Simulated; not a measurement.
**Single-point calculation of HBr**

The run: single-point calculation of HBr. Method and program: RKS BHLYP-D4/def2-TZVPP.

The geometry comes from this level: PBE0-D4/def2-TZVP.

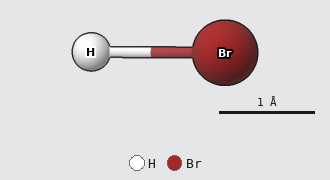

The structure as given in the input (ball-and-stick view, seen on its broad side). Bond lengths as drawn: Br–H 1.42 Å.

Key numbers:

```csv
quantity,value
outcome,converged
total energy,−70062.4883 eV
mean-field energy,−70062.4804 eV
dispersion energy,−0.0079 eV
SCF solution under orbital rotations,stable
hardware,"8 threads of AMD EPYC, 31 GiB of memory available, shared host"
peak memory,0.5 GiB
```

Input:
```yaml
crystal:
  periodic: [false, false, false]
  atoms:
    - {symbol: H, position_ang: [-0.993437, 1.919951, -0.975293]}
    - {symbol: Br, position_ang: [-1.855008, 1.045671, -1.690321]}
basis:
  gaussian: {orbitals: def2-TZVPP}
hamiltonian: {xc: {name: BHLYP}, dispersion: d4}
```

Launch command:
```bash
dft run in.yaml --threads 8 --pin off --events-out ev --progress --plain --max-ram 19148MiB
```

What the program printed:
```
Functional definition: BHLYP
  name "BHLYP"
  cite "Becke, J. Chem. Phys. 98, 1372 (1993) doi:10.1063/1.464304"
  cite "Becke, Phys. Rev. A 38, 3098 (1988) doi:10.1103/PhysRevA.38.3098"
  cite "Lee, Yang & Parr, Phys. Rev. B 37, 785 (1988) doi:10.1103/PhysRevB.37.785"
  parameter a = 0.5
  exchange = (1 - a)*b88_x + a*exact_x
  correlation = lyp_c
514 factors; their error is unknown
mean field evaluation 1: about -70061.4229 eV, gradient 6.5e0 eV
mean field evaluation 2: about -70061.5338 eV, gradient 4.0e0 eV
mean field evaluation 4: about -70061.5749 eV, gradient 1.4e-1 eV
mean field evaluation 8: about -70062.4803 eV, gradient 1.4e-1 eV
mean field -70062.48031385 eV, -2574.7486614793 hartree, gradient 8.3e-6 eV, S^2 0.000000; 0 other end points of the search recorded, 0 dependent functions left out
reference -70062.48042170 eV, -2574.7486654427 hartree; 18, 18 occupied and 44, 44 virtual orbitals, 514 factors
Total energy: -70062.48828122 eV, -2574.7489542745 hartree
```

Run time: the BHLYP-D4/def2-TZVPP run behind this (2 atoms in its input) took 0.15 s of wall time on 8 threads of AMD EPYC 9R45. The machine was shared with other jobs. The program was a development build.
